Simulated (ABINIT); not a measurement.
# SnS2 (P6_3mc): a self-consistent loop beyond G0W0, cycle by cycle

Aim: iterate the self-energy on SnS2 (P6_3mc) and follow the gap from cycle to cycle.

Calculated with ABINIT 10.8.3; PBEsol and many-body steps on it, plane waves.

**1. The starting structure**

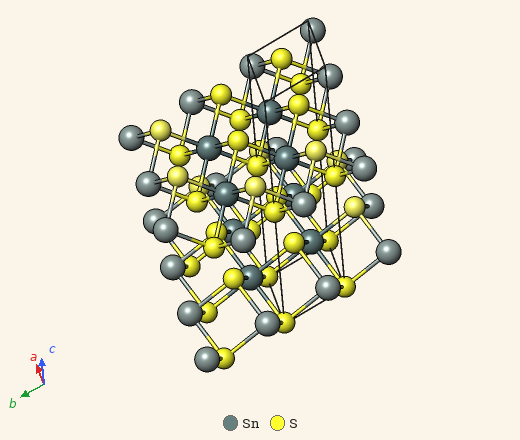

Start, viewed from a free direction; tin teal, sulfur yellow. 2×2×1 cells are drawn. Some periodic images of atoms are drawn too.

The cell and positions are those that the Materials Project relaxed with its own functionals (PBE, PBE+U or r2SCAN), kept fixed. This is not the form that SnS2 usually takes at ambient conditions.

**2. Empty states on the mesh, 3×3×1 mesh, 183 bands**

This step: ABINIT 10.8.3; DFT, PBEsol, plane waves, norm-conserving pseudopotentials.

The sums over transitions need many empty states on a uniform mesh; this step solves for them.

Contents of run.abi:

```
acell 3*1.0 Angstrom
rprim 
  3.675846880480 -0.000000000020 0.000000000000
  -1.837923440222 3.183376778928 0.000000000000
  0.000000000000 0.000000000000 12.338948620000
ntypat 2
znucl 50 16
natom 6
typat 1 1 2 2 2 2
xred 
  0.333333333333 0.666666666667 0.625000000000
  0.666666666667 0.333333333333 0.125000000000
  0.666666666667 0.333333333333 0.743404120000
  0.333333333333 0.666666666667 0.243404120000
  0.000000000000 0.000000000000 0.006587810000
  0.000000000000 0.000000000000 0.506587810000
pp_dirpath "pseudos"
pseudos "Sn.upf, S.upf"
ecut 38
ngkpt 3 3 1
nshiftk 1
shiftk 0 0 0
kptopt 1
chksymbreak 0
iscf -2
irdden 1
istwfk *1
nband 183
nbdbuf 16
tolwfr 1e-09
nstep 60
prtvol 0
indata_prefix "in"
outdata_prefix "out"
tmpdata_prefix "tmp"
```

On the command line:

```
$ OMP_NUM_THREADS=2 mpirun -n 3 abinit run.abi > log
```

Numbers of over 12 decimals in the logs are rounded to 6 here.

The program printed:

```text
.Version 10.8.3 of ABINIT. v10.8.2 released Aug 2026.

 Symmetries : space group P6_3 m c (#186); Bravais hP (primitive hexag.)
[... echo of the input left out ...]
== DATASET  1 ==================================================================
-   mpi_nproc: 3, omp_nthreads: 2 (-1 if OMP is not activated)

--- !DatasetInfo
iteration_state: {dtset: 1, }
dimensions: {natom: 6, nkpt: 3, mband: 183, nsppol: 1, nspinor: 1, nspden: 1, mpw: 11033, }
cutoff_energies: {ecut:  38.0, pawecutdg:  -1.0, }
[...]
1.88244    1.89569    1.89857    1.89857    1.92384    1.92384    1.95615    1.95798
   1.95798    1.97720    1.98641    1.98641    1.99315    1.99316    1.99626    2.00581
   2.00582    2.00605    2.02463    2.02482    2.02635    2.03847    2.04029
 prteigrs : prtvol=0 or 1, do not print more k-points.

== END DATASET(S) ==============================================================
================================================================================

 -outvars: echo values of variables after computation  --------
            nband         183
             nkpt           3
          spgroup         186
 [... the other variables as echoed above ...]

 Calculation completed.
```

Elapsed: 1.7 min, on 3 MPI ranks of Arm Neoverse N1, shared host; peak memory 0.42 GiB.

This step gave:

```
gap                                                           : 1.901 eV
k of the valence top                                          : 0, 0, 0
k of the conduction bottom                                    : 0.3333, 0, 0
least direct gap                                              : 1.958 eV
k points computed                                             : 3
lowest point of the top converged band, above the valence top : 48.04 eV
```

On this mesh the gap is 1.901 eV.

The density comes from a self-consistent run that is not shown.

**3. Screening, 3×3×1 mesh, 167 bands, screening to 130.6 eV**

The RPA dielectric matrix is built and inverted for each q.

This step: RPA screening on PBEsol, plane waves, norm-conserving pseudopotentials.

run.abi: that of step 2 with these lines changed.

```diff
@@ -24,10 +24,11 @@
 chksymbreak 0
-iscf -2
-irdden 1
 istwfk *1
-nband 183
-nbdbuf 16
-tolwfr 1e-09
-nstep 60
-prtvol 0
+occopt 1
+irdwfk 1
+optdriver 3
+nband 167
+ecuteps 4.8
+inclvkb 2
+awtr 1
+symchi 1
 indata_prefix "in"
```

On the command line:

```
$ OMP_NUM_THREADS=1 mpirun -n 8 abinit run.abi > log
```

The program printed:

```text
.Version 10.8.3 of ABINIT. v10.8.2 released Aug 2026.

 Symmetries : space group P6_3 m c (#186); Bravais hP (primitive hexag.)
[... echo of the input left out ...]
== DATASET  1 ==================================================================
-   mpi_nproc: 8, omp_nthreads: 1 (-1 if OMP is not activated)

--- !DatasetInfo
iteration_state: {dtset: 1, }
dimensions: {natom: 6, nkpt: 3, mband: 167, nsppol: 1, nspinor: 1, nspden: 1, mpw: 11033, }
cutoff_energies: {ecut:  38.0, pawecutdg:  -1.0, }
electrons: {nelect:   6.80000000E+01, charge:   0.00000000E+00, occopt:   1.00000000E+00, tsmear:   1.00000000E-02, }

 SCREENING: Calculation of the susceptibility and dielectric matrices

 Based on a program developped by R.W. Godby, V. Olevano, G. Onida, and L. Reining.
 Incorporated in ABINIT by V. Olevano, G.-M. Rignanese, and M. Torrent.
.Using double precision arithmetic ; gwpc =  8

[... cell and pseudopotentials left out ...]
--------------------------------------------------------------------------------

 ==== K-mesh for the wavefunctions ====
 Number of points in the irreducible wedge :     3
[... list of points left out ...]
 Together with 12 symmetry operations and time-reversal symmetry
 yields     9 points in the full Brillouin Zone.

 ==== Q-mesh for the screening function ====
 Number of points in the irreducible wedge :     3
[... list of points left out ...]
 Together with 12 symmetry operations and time-reversal symmetry
 yields     9 points in the full Brillouin Zone.

 setmesh: FFT mesh size selected  =    24x   24x   90
          total number of points  =        51840

 vcoul_init : cutoff-mode = AUXILIARY_FUNCTION
 q-points for optical limit:   1
     1)      0.000010    0.000020    0.000030

- screening: taking advantage of time-reversal symmetry
- Maximum band index for partially occupied states nbvw = 34
- Remaining bands to be divided among processors   nbcw = 133
- Number of bands treated by each node ~16

 Number of electrons calculated from density =   68.0000; Expected =   68.0000
 average of density, n =  0.069789
 r_s =    1.5067
 omega_plasma =   25.4830 [eV]

 calculating chi0 at frequencies [eV] :
  1    0.000000E+00    0.000000E+00
  2    0.000000E+00    2.548296E+01

--------------------------------------------------------------------------------
  q-point number  1        q = ( 0.000000, 0.000000, 0.000000) [r.l.u.]
--------------------------------------------------------------------------------
[... chi0 elements left out ...]
 For q-point:  0.000010 0.000020 0.000030
  dielectric constant =  12.3024
  dielectric constant without local fields =  13.9266

  Average fulfillment of the sum rule on Im[epsilon] for q-point    1 :     56.95  [%]
[... wings left out ...]
  q-point number  2        q = ( 0.333333, 0.000000, 0.000000) [r.l.u.]
--------------------------------------------------------------------------------
[... chi0 elements left out ...]
  Average fulfillment of the sum rule on Im[epsilon] for q-point    2 :     54.98  [%]

 [... 1 further q-points ...]
```

Wall time 59 s (8 MPI ranks); peak memory 2.4 GiB; 7.8 min of CPU time.

Numbers from this step:

```
ε∞ with local fields, on this mesh, along the program's q direction : 12.30
the same without local fields                                       : 13.93
plasma frequency                                                    : 25.48 eV
plane waves in the screening matrix                                 : 497
```

Local fields lower ε∞ by 12 %. On a Γ-centred mesh this coarse the value itself is usually too large, while a short band sum pulls it down.

**4. G0W0**

The self-energy is evaluated for the states that the input lists, and the levels follow from it, in one-shot runs by the linearised quasiparticle equation.

This step: G0W0 on PBEsol, plane waves, norm-conserving pseudopotentials.

run.abi: that of step 3 with these lines changed.

```diff
@@ -27,8 +27,17 @@
 irdwfk 1
-optdriver 3
+optdriver 4
 nband 167
+gwcalctyp 0
+ecutsigx 38
+symsigma 1
+nkptgw 2
+kptgw 
+  0.0000000000 0.0000000000 0.0000000000
+  0.3333333333 0.0000000000 0.0000000000
+bdgw 
+  32 36
+  33 36
 ecuteps 4.8
-inclvkb 2
-awtr 1
-symchi 1
+irdscr 1
+ppmodel 1
 indata_prefix "in"
```

The program printed:

```text
.Version 10.8.3 of ABINIT. v10.8.2 released Aug 2026.

 Symmetries : space group P6_3 m c (#186); Bravais hP (primitive hexag.)
[... echo of the input left out ...]
== DATASET  1 ==================================================================
-   mpi_nproc: 8, omp_nthreads: 1 (-1 if OMP is not activated)

--- !DatasetInfo
iteration_state: {dtset: 1, }
dimensions: {natom: 6, nkpt: 3, mband: 167, nsppol: 1, nspinor: 1, nspden: 1, mpw: 11033, }
cutoff_energies: {ecut:  38.0, pawecutdg:  -1.0, }
electrons: {nelect:   6.80000000E+01, charge:   0.00000000E+00, occopt:   1.00000000E+00, tsmear:   1.00000000E-02, }

 SIGMA: Calculation of the GW corrections

 Based on a program developped by R.W. Godby, V. Olevano, G. Onida, and L. Reining.
 Incorporated in ABINIT by V. Olevano, G.-M. Rignanese, and M. Torrent.
.Using double precision arithmetic ; gwpc =  8

[... cell and pseudopotentials left out ...]
--------------------------------------------------------------------------------

 ==== K-mesh for the wavefunctions ====
 Number of points in the irreducible wedge :     3
[... list of points left out ...]
 Together with 12 symmetry operations and time-reversal symmetry
 yields     9 points in the full Brillouin Zone.

 ==== Q-mesh for screening function ====
 Number of points in the irreducible wedge :     3
[... list of points left out ...]
 Together with 12 symmetry operations and time-reversal symmetry
 yields     9 points in the full Brillouin Zone.

 vcoul_init : cutoff-mode = AUXILIARY_FUNCTION
 q-points for optical limit:   1
     1)      0.000010    0.000020    0.000030
 setmesh: FFT mesh size selected  =    45x   45x  144
          total number of points  =       291600

 Number of electrons calculated from density =   68.0000; Expected =   68.0000
 average of density, n =  0.069789
 r_s =    1.5067
 omega_plasma =   25.4830 [eV]

 === KS Band Gaps ===
  >>>> For spin  1
   Minimum direct gap =   1.9581 [eV], located at k-point      :   0.0000  0.0000  0.0000
   Fundamental gap    =   1.9007 [eV], Top of valence bands at :   0.0000  0.0000  0.0000
                                       Bottom of conduction at :   0.3333  0.0000  0.0000
 SIGMA fundamental parameters:
 PLASMON POLE MODEL  1
 number of plane-waves for SigmaX                11033
 number of plane-waves for SigmaC and W            497
 number of plane-waves for wavefunctions         11033
 number of bands                                   167
 number of independent spin polarizations            1
 number of spinorial components                      1
 number of k-points in IBZ                           3
 number of q-points in IBZ                           3
 number of symmetry operations                      12
 number of k-points in BZ                            9
 number of q-points in BZ                            9
 number of frequencies for dSigma/dE                 9
 frequency step for dSigma/dE [eV]                0.25
 number of omega for Sigma on real axis              0
 max omega for Sigma on real axis  [eV]           0.00
 zcut for avoiding poles [eV]                     0.10

 EPSILON^-1 parameters (SCR file):
 dimension of the eps^-1 matrix on file            497
 dimension of the eps^-1 matrix used               497
 number of plane-waves for wavefunctions         11033
 number of bands                                   167
 number of q-points in IBZ                           3
 number of frequencies                               2
 number of real frequencies                          1
 number of imag frequencies                          1

 matrix elements of self-energy operator (all in [eV])

 Perturbative Calculation

--- !SelfEnergy_ee
iteration_state: {dtset: 1, }
kpoint     : [   0.000,    0.000,    0.000, ]
spin       : 1
KS_gap     :    1.958
QP_gap     :    3.054
Delta_QP_KS:    1.096
data: !SigmaeeData |
     Band     E0 <VxcDFT>   SigX SigC(E0)      Z dSigC/dE  Sig(E)    E-E0       E
       32   3.733 -13.600 -16.567   2.442   0.766  -0.306 -14.002  -0.402   3.331
       33   3.733 -13.600 -16.567   2.442   0.766  -0.306 -14.002  -0.402   3.331
       34   3.833 -13.191 -16.329   2.535   0.764  -0.308 -13.652  -0.461   3.372
       35   5.791 -12.841  -8.712  -3.330   0.794  -0.260 -12.206   0.634   6.425
       36   6.769 -13.733  -9.378  -3.415   0.787  -0.270 -12.993   0.739   7.508

--- !SelfEnergy_ee
iteration_state: {dtset: 1, }
kpoint     : [   0.333,    0.000,    0.000, ]
spin       : 1
KS_gap     :    1.982
QP_gap     :    3.040
Delta_QP_KS:    1.058
data: !SigmaeeData |
     Band     E0 <VxcDFT>   SigX SigC(E0)      Z dSigC/dE  Sig(E)    E-E0       E
       33   3.705 -13.124 -16.233   2.501   0.766  -0.306 -13.589  -0.465   3.240
       34   3.752 -13.474 -16.427   2.411   0.766  -0.306 -13.889  -0.415   3.337
       35   5.733 -12.635  -8.694  -3.128   0.791  -0.264 -11.992   0.643   6.376
       36   5.996 -12.763  -8.698  -3.221   0.791  -0.265 -12.096   0.667   6.663

== END DATASET(S) ==============================================================
================================================================================

 -outvars: echo values of variables after computation  --------
           etotal      0.0000000000E+00
            nband         167
             nkpt           3
          spgroup         186
 [... the other variables as echoed above ...]

 Calculation completed.
```

It took 26 s on 8 MPI ranks; peak memory 2.4 GiB; 3.5 min of CPU time.

Numbers from this step:

```yaml
g0w0_gap_on_the_points_computed: 3.004 eV
starting_gap_on_the_mesh: 1.901 eV
k_of_the_valence_top: 0, 0, 0
k_of_the_conduction_bottom: 0.3333, 0, 0
z_at_the_valence_top: 0.764
z_at_the_conduction_bottom: 0.791
least_direct_g0w0_gap_on_the_computed_points: 3.039 eV
```

The gap on the mesh goes from 1.90 eV to 3.00 eV, a correction of +1.10 eV.

**5. evGW0, cycle 1**

This step: evGW0 on PBEsol, plane waves, norm-conserving pseudopotentials.

run.abi: that of step 4 with these lines changed.

```diff
@@ -29,6 +29,6 @@
 nband 167
-gwcalctyp 0
+gwcalctyp 10
 ecutsigx 38
 symsigma 1
-nkptgw 2
+nkptgw 3
 kptgw 
@@ -36,5 +36,7 @@
   0.3333333333 0.0000000000 0.0000000000
+  0.3333333333 0.3333333333 0.0000000000
 bdgw 
-  32 36
-  33 36
+  23 40
+  23 40
+  23 40
 ecuteps 4.8
```

The program printed:

```text
.Version 10.8.3 of ABINIT. v10.8.2 released Aug 2026.

 Symmetries : space group P6_3 m c (#186); Bravais hP (primitive hexag.)
[... echo of the input left out ...]
== DATASET  1 ==================================================================
-   mpi_nproc: 8, omp_nthreads: 1 (-1 if OMP is not activated)

--- !DatasetInfo
iteration_state: {dtset: 1, }
dimensions: {natom: 6, nkpt: 3, mband: 167, nsppol: 1, nspinor: 1, nspden: 1, mpw: 11033, }
cutoff_energies: {ecut:  38.0, pawecutdg:  -1.0, }
electrons: {nelect:   6.80000000E+01, charge:   0.00000000E+00, occopt:   1.00000000E+00, tsmear:   1.00000000E-02, }

 SIGMA: Calculation of the GW corrections

 Based on a program developped by R.W. Godby, V. Olevano, G. Onida, and L. Reining.
 Incorporated in ABINIT by V. Olevano, G.-M. Rignanese, and M. Torrent.
.Using double precision arithmetic ; gwpc =  8

[... cell and pseudopotentials left out ...]
--------------------------------------------------------------------------------

 ==== K-mesh for the wavefunctions ====
 Number of points in the irreducible wedge :     3
[... list of points left out ...]
 Together with 12 symmetry operations and time-reversal symmetry
 yields     9 points in the full Brillouin Zone.

 ==== Q-mesh for screening function ====
 Number of points in the irreducible wedge :     3
[... list of points left out ...]
 Together with 12 symmetry operations and time-reversal symmetry
 yields     9 points in the full Brillouin Zone.

 vcoul_init : cutoff-mode = AUXILIARY_FUNCTION
 q-points for optical limit:   1
     1)      0.000010    0.000020    0.000030
 setmesh: FFT mesh size selected  =    45x   45x  144
          total number of points  =       291600

 Number of electrons calculated from density =   68.0000; Expected =   68.0000
[...]
--- !SelfEnergy_ee
iteration_state: {dtset: 1, }
kpoint     : [   0.333,    0.000,    0.000, ]
spin       : 1
KS_gap     :    1.982
QP_gap     :    3.040
Delta_QP_KS:    1.058
data: !SigmaeeData |
     Band     E_DFT   <VxcDFT>   E(N-1)  <Hhartree>   SigX  SigC[E(N-1)]    Z     dSigC/dE  Sig[E(N)]  DeltaE  E(N)_pert E(N)_diago
[...]
--- !SelfEnergy_ee
iteration_state: {dtset: 1, }
kpoint     : [   0.333,    0.333,    0.000, ]
spin       : 1
KS_gap     :    3.014
QP_gap     :    4.145
Delta_QP_KS:    1.130
data: !SigmaeeData |
     Band     E_DFT   <VxcDFT>   E(N-1)  <Hhartree>   SigX  SigC[E(N-1)]    Z     dSigC/dE  Sig[E(N)]  DeltaE  E(N)_pert E(N)_diago
[...]
39     9.864   -11.070     9.864    20.934    -6.212    -4.132     0.797    -0.255   -10.491     0.579    10.443    10.591
       40    10.775   -12.597    10.775    23.371    -7.237    -4.403     0.774    -0.292   -11.856     0.741    11.515    11.731

 New Fermi energy :        1.796208E-01 Ha ,    4.887731E+00 eV

 === QP Band Gaps ===
  >>>> For spin  1
   Minimum direct gap =   3.3362 [eV], located at k-point      :   0.3333  0.0000  0.0000
   Fundamental gap    =   3.3163 [eV], Top of valence bands at :   0.0000  0.0000  0.0000
                                       Bottom of conduction at :   0.3333  0.0000  0.0000

 writing QP data on file : out_QPS

 Convergence of QP corrections
 >>>>> For spin  1 <<<<<
.  kptgw no:  1; Maximum DeltaE = (   0.000   0.000) for band index: 18
.  kptgw no:  2; Maximum DeltaE = (   0.739  -0.000) for band index: 18
.  kptgw no:  3; Maximum DeltaE = (   0.667   0.000) for band index: 18

== END DATASET(S) ==============================================================
================================================================================

 -outvars: echo values of variables after computation  --------
           etotal      0.0000000000E+00
            nband         167
             nkpt           3
          spgroup         186
 [... the other variables as echoed above ...]

 Calculation completed.
```

Wall time 2.1 min (8 MPI ranks); peak memory 4.4 GiB; 17 min of CPU time.

This step gave:

```
quasiparticle gap on the points computed              : 3.316 eV
gap of the density functional on the mesh             : 1.901 eV
k of the valence top                                  : 0, 0, 0
k of the conduction bottom                            : 0.3333, 0, 0
Z at the valence top                                  : 0.764
Z at the conduction bottom                            : 0.791
least direct quasiparticle gap on the computed points : 3.336 eV
```

Against G0W0 in ABINIT (3×3×1 mesh, 167 bands, screening to 130.6 eV, Godby-Needs plasmon pole), the gap moves by +0.312 eV. This first cycle still uses the starting levels; it takes the full correction, at all points of the mesh, and its linearised value is 3.004 eV.

**6. evGW0, cycle 2**

The corrected levels of the last cycle go back in.

run.abi: that of step 5 with these lines changed.

```diff
@@ -44,2 +44,3 @@
 ppmodel 1
+irdqps 1
 indata_prefix "in"
```

The program printed:

```text
.Version 10.8.3 of ABINIT. v10.8.2 released Aug 2026.

 Symmetries : space group P6_3 m c (#186); Bravais hP (primitive hexag.)
[... echo of the input left out ...]
== DATASET  1 ==================================================================
-   mpi_nproc: 8, omp_nthreads: 1 (-1 if OMP is not activated)

--- !DatasetInfo
iteration_state: {dtset: 1, }
dimensions: {natom: 6, nkpt: 3, mband: 167, nsppol: 1, nspinor: 1, nspden: 1, mpw: 11033, }
cutoff_energies: {ecut:  38.0, pawecutdg:  -1.0, }
[...]
Convergence of QP corrections
 >>>>> For spin  1 <<<<<
.  kptgw no:  1; Maximum DeltaE = (   0.000   0.000) for band index: 14
.  kptgw no:  2; Maximum DeltaE = (  -0.120   0.000) for band index: 18
.  kptgw no:  3; Maximum DeltaE = (  -0.106   0.000) for band index: 18

== END DATASET(S) ==============================================================
================================================================================

 -outvars: echo values of variables after computation  --------
           etotal      0.0000000000E+00
            nband         167
             nkpt           3
          spgroup         186
 [... the other variables as echoed above ...]

 Calculation completed.
```

The job ended after 2.1 min (8 MPI ranks; peak memory 4.4 GiB).

This step gave:

- quasiparticle gap on the points computed: 3.125 eV
- gap of the density functional on the mesh: 1.901 eV
- k of the valence top: 0, 0, 0
- k of the conduction bottom: 0.3333, 0, 0
- least direct quasiparticle gap on the computed points: 3.147 eV

Against the cycle before, the gap moves by −0.191 eV.

(Continued in part 2 of 3.)

[Paths, hosts, dates, memory and timing lines, banners, echoed tables and standing remarks are left out of the program output.]

[Logs are printed without paths, hosts, clocks, repeated set-up lines and the standing remarks that a program may print on its own settings, such as how far it seeks lower states.]

[Runs of the session that timed out or met a known fault of the program may be left out.]

[Hosts, paths, dates, database ids (printed as entryN), source tags and the programs' standing remarks are cut or masked in the printed files.]

[G0W0 gaps are taken among the corrected bands and points alone; a level outside them can change the order at an edge.]

[Where the unnamed code stands beside ABINIT at settings called matched, ABINIT's density can come from a denser mesh and the files from another edition; pairs whose starting gaps differed by over 0.03 eV were left out, so agreement reads better than it is.]
